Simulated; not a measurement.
Run report: BN (charge +10), single-point calculation

BN (4 atoms in the cell, total charge +10), computed with DFT, r2SCAN, plane waves, PAW, no spin polarisation.

The structure derives from a Materials Project entry. Some settings of this run were made unusual or wrong on purpose. Figures and captions count atoms from 1; the log counts them from 0 in places.

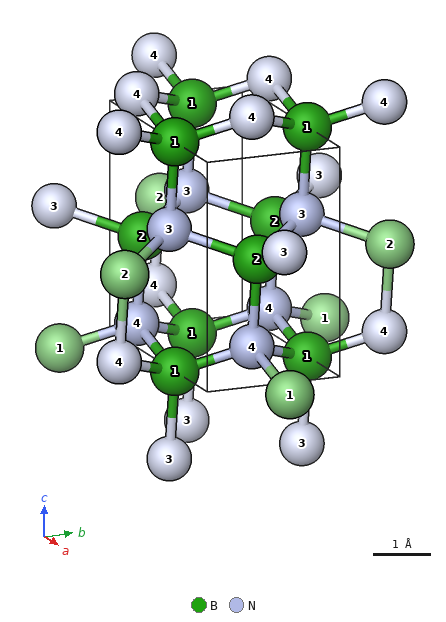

Fig. 1: The structure as given in the input (ball-and-stick view of the cell 2 times as large as that of the calculation, set on its symmetry axes, seen slightly off an axis; neighbours outside the cell are drawn fainter; atoms are numbered from 1 in the order of the input).

### The input
```yaml
crystal:
  lattice:
    - [2.5439665232, 0.0, 0.0]
    - [-1.2719832616, 2.2031396355, 0.0]
    - [0.0, 0.0, 4.2077449317]
  atoms:
    - { symbol: B, position: [0.6666666667, 0.3333333333, 0.9997995909] }
    - { symbol: B, position: [0.3333333333, 0.6666666667, 0.4997995909] }
    - { symbol: "N", position: [0.6106008163, 0.2212016325, 0.6041082986] }
    - { symbol: "N", position: [0.2772674829, 0.5545349658, 0.1041082986] }
basis:
  ecutwfc: 500
kpoints:
  mp_grid: { grid: [12, 12, 6] }
hamiltonian:
  xc: r2scan
scf:
  occupations: { method: gaussian, width: 0.05 }
  max_iter: 100
output:
  forces: true
  eigenvalues: true
  stress: true
total_charge: 10
```

Launched with:
```bash
dft run input.yaml --threads 1 --pin off --max-ram 2560MiB --backend cpu --events-out ev --progress --plain --runs-dir out
```

### Log
```
Engine: dft, aarch64-unknown-linux-gnu
Pseudopotentials: kind: paw
Pseudopotential: B, paw, valence charge 3, recommended cutoff 500 eV (meta_gga), B.paw
Pseudopotential: N, paw, valence charge 5, recommended cutoff 500 eV (meta_gga), N.paw
Functional definition: r2SCAN
  parameter k0 = 0.174
  parameter k1 = 0.065
  parameter a1 = 4.9479
  exchange = r2scan_x(k0 = k0, k1 = k1, a1 = a1)
  correlation = r2scan_c
Crystal: 4 atoms, lattice volume = 23.583 Å³
Basis set: ecut = 500 eV, 591 PW (Γ), exchange–correlation on 80×80×128 points (64 copies of the dense FFT grid, shifted against one another)
Bands: 7, of which v1, the nominal top of the filled ones, is band 3 counted from 1 (2 counted from 0)
Symmetry: 2 space group operations
Space group: Cm (ITA 8), of the structure as read, at distance tolerance 2.9e-5 Å
k-points: 242 of 864 (time reversal used)
Non-local potential: B, projectors of the file, l = 0: 2, l = 1: 2, l = 2: 1
Non-local potential: N, projectors of the file, l = 0: 2, l = 1: 2, l = 2: 1
PAW form: soft (Blöchl's): semilocal exchange-correlation on the pseudo side does not see the compensation charge
PAW frozen core: B, regenerated for the run's functional (the file was generated under x = pbe(κ = 0.804, μ = 0.2195149727645171), c = pbe(β = 0.06672455060314922))
PAW frozen core: N, regenerated for the run's functional (the file was generated under x = pbe(κ = 0.804, μ = 0.2195149727645171), c = pbe(β = 0.06672455060314922))
PAW one-centre angular grid: B, 302 points (default); XC on 160 Gauss nodes
PAW one-centre angular grid: N, 302 points (default); XC on 160 Gauss nodes
Initial density: superposition of atomic densities (neutral atoms scaled as one to the charged cell's electrons: chi_scale 0, normalization atom), corrected by the library's trained network
Initial wavefunctions: pseudopotential atomic-orbital guess
Functional: x = r2scan, c = r2scan; τ floored in thin density (d = 2e-4 eV/Å³)
SCF iter   1: F=—  HF=-1134.377777 eV  |F-HF|=—  |Δ(HF+E_count)|=         —  Δρ=2.52e-1  dr2=8.39e0  dr2_τ=2.02e0  ethr=1.77e-3  ⟨swp⟩=5.7  Hψ=14690  notcnv=0
preconditioner: auto → none  [metal: Δε(μ)=0.012 eV  Ē_g=7.821 eV  σ=0.050 eV  W_gap=0.13  n_scr=2 (ndim 8)  ℏωp=18.7 eV  f_vac=0.000  D(μ)=2.19/eV (n_scr^D=22)  sad-step TF]
SCF iter   2: F=—  HF=-1141.069279 eV  |F-HF|=—  |Δ(HF+E_count)|=    6.69e0  Δρ=1.35e-1  dr2=2.75e0  dr2_τ=1.30e-1  ethr=1.77e-3  ⟨swp⟩=3.1  Hψ=6193  notcnv=0  defer=23
SCF iter   3: F=—  HF=-1143.001062 eV  |F-HF|=—  |Δ(HF+E_count)|=    1.93e0  Δρ=1.11e-1  dr2=4.12e0  dr2_τ=2.20e-1  ethr=1.77e-3  ⟨swp⟩=4.0  Hψ=6514  notcnv=0  defer=32
SCF iter   4: F=—  HF=-1142.723300 eV  |F-HF|=—  |Δ(HF+E_count)|=   2.78e-1  Δρ=6.22e-2  dr2=1.18e0  dr2_τ=6.41e-2  ethr=1.77e-3  ⟨swp⟩=3.9  Hψ=6554  notcnv=0  defer=24
SCF iter   5: F=—  HF=-1142.681944 eV  |F-HF|=—  |Δ(HF+E_count)|=   4.14e-2  Δρ=1.62e-2  dr2=5.97e-2  dr2_τ=3.70e-3  ethr=1.77e-3  ⟨swp⟩=3.1  Hψ=3488  notcnv=0  defer=23
SCF iter   6: F=—  HF=-1142.687695 eV  |F-HF|=—  |Δ(HF+E_count)|=   5.75e-3  Δρ=4.77e-3  dr2=5.12e-3  dr2_τ=2.22e-4  ethr=9.96e-4  ⟨swp⟩=2.1  Hψ=2627  notcnv=0  defer=22
SCF iter   7: F=—  HF=-1142.688075 eV  |F-HF|=—  |Δ(HF+E_count)|=   3.81e-4  Δρ=6.59e-4  dr2=1.05e-4  dr2_τ=3.99e-6  ethr=8.53e-5  ⟨swp⟩=1.5  Hψ=1879  notcnv=0  defer=23
SCF iter   8: F=—  HF=-1142.688083 eV  |F-HF|=—  |Δ(HF+E_count)|=   7.88e-6  Δρ=8.40e-5  dr2=1.08e-6  dr2_τ=3.83e-8  ethr=1.75e-6  ⟨swp⟩=1.4  Hψ=1794  notcnv=0  defer=23
SCF iter   9: F=—  HF=-1142.688083 eV  |F-HF|=—  |Δ(HF+E_count)|=   3.49e-7  Δρ=2.52e-5  dr2=6.11e-8  dr2_τ=6.06e-9  ethr=1.67e-9  ⟨swp⟩=5.7  Hψ=11898  notcnv=0
SCF iter  10: F=-1142.688083 eV  HF=-1142.688083 eV  |F-HF|=1.65e-8  |Δ(HF+E_count)|=   1.25e-8  Δρ=9.70e-6  dr2=2.25e-8  dr2_τ=1.47e-9  ethr=1.02e-9  ⟨swp⟩=3.0  Hψ=5583  notcnv=0
the search or the solves at the SCF's close seem to have found levels that the self-consistency loop had missed (the run counts 2). By its estimate they hold under 1e-12 electrons; where the run keeps them, the occupations were computed again with them
SCF 1 converged in 10 iterations: F = -1142.688083 eV  dr2 = 2.25e-8
  greatest PAW one-centre occupation: 0.852 electrons in one spin orbital (limit 2), on the N atom at site 3 (counted from 0), in its partial waves of l = 0
```

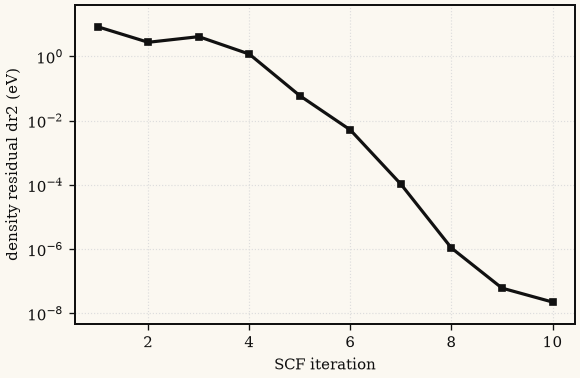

Fig. 2: Convergence of the self-consistent field: density residual dr2 against the SCF iteration. The residual falls almost steadily, with no more than small rises.

```
SCF converged after 10 iterations
Free energy (F): -1142.688083 eV
Harris-Foulkes:  -1142.688083 eV  (|F-HF|=1.65e-8)
Internal energy: -1142.685659 eV  (E = F + TS)
E sigma→0 (E₀):  -1142.686871 eV
Entropy (-TS):   -0.002424 eV (-0.606 meV/atom)
Fermi energy:    0.937304 eV
--- Per-component energies (eV) ---
  E_band       = -36.678807
  E_kinetic    = 131.134673
  E_local      = -215.252084  (includes V_loc(G=0)·N_el)
  E_nonlocal   = 80.053764
  E_hartree    = 35.928042
  E_xc         = -69.935325
  E_vxc        = -92.591656  (∫ρ·V_xc dr)
  E_paw        = -395.231888  (= ΣΔE_a)
  E_vpaw       = -17.586951  (= ΣTr[D̂ρ^β])
  E_aug_tail   = 0.000008  (compensation charges beyond the density's cutoff)
  E_vtau       = 5.707719  (kinetic-family band-sum trace: ∫τ·v_τ [+ j·A + Jᵃ·Aᵃ] dr)
  E_ewald      = -709.286836
  E_core_change = -0.096013  (= ΣΔE_core)
  E_smearing   = -0.002424  (= −TS)
  E_closure    = -0.000000  (closes the sum)
  E_deformation_potential = 208.152643  (in the stress; not in F)
  Σ components = -1142.688083   (vs F -1142.688083, Δ=0.00e0)
--- Forces (eV/Å), atoms counted from 1 ---
  atom   1  B      0.00000000    -1.39400269    -3.52137882
  atom   2  B      0.00000000   -11.94280496    -4.42418018
  atom   3  N      0.00000000    11.44926682     5.57007922
  atom   4  N      0.00000000     1.88756786     2.37517048
  max |Σ_I F_I| component: 3.09e-4 eV/Å
--- Stress (GPa, compression-positive) ---
      575.637637       0.000000       0.000000
        0.000000     604.653126      97.518193
        0.000000      97.518600     502.678718
  P = ⅓ Tr σ = 560.9898 GPa (5609.898 kbar)
--- Band table (eV; the first three rows and the last of 242) ---
  k-point 0: bands = ["-11.4332", "-9.2272", "0.6410", "2.7424", "2.9289", "6.1978", "6.5940"]
  k-point 1: bands = ["-11.3195", "-9.4259", "0.9764", "2.7496", "2.9627", "5.9623", "6.5830"]
  k-point 2: bands = ["-10.9928", "-9.9133", "1.7412", "2.7642", "3.1295", "5.1773", "6.5608"]
  k-point 241: bands = ["-8.9759", "-8.8356", "-0.1035", "1.2415", "2.0367", "3.6355", "4.7844"]
```

### What the run reported

- outcome: converged
- space group (tolerance 0.01 Å): Cm (8)
- electrons treated: 6
- free energy: −1142.6881 eV
- Fermi energy: 0.937 eV
- gap on the k-point mesh: none (metallic)
- pressure: 560.99 GPa
- largest force (length of the vector): 12.736 eV/Å
- hardware: 1 thread of Arm Neoverse V2, 24 GiB of memory available, shared host
- wall time: 21 s
- peak memory: 0.41 GiB

### What went wrong

The input was spoiled on purpose: a charge that the system can't hold (`total_charge`). The cell cannot bind or give up so many electrons; the background charge dominates. The program still converged, but the numbers can't be taken as results for the intended system.
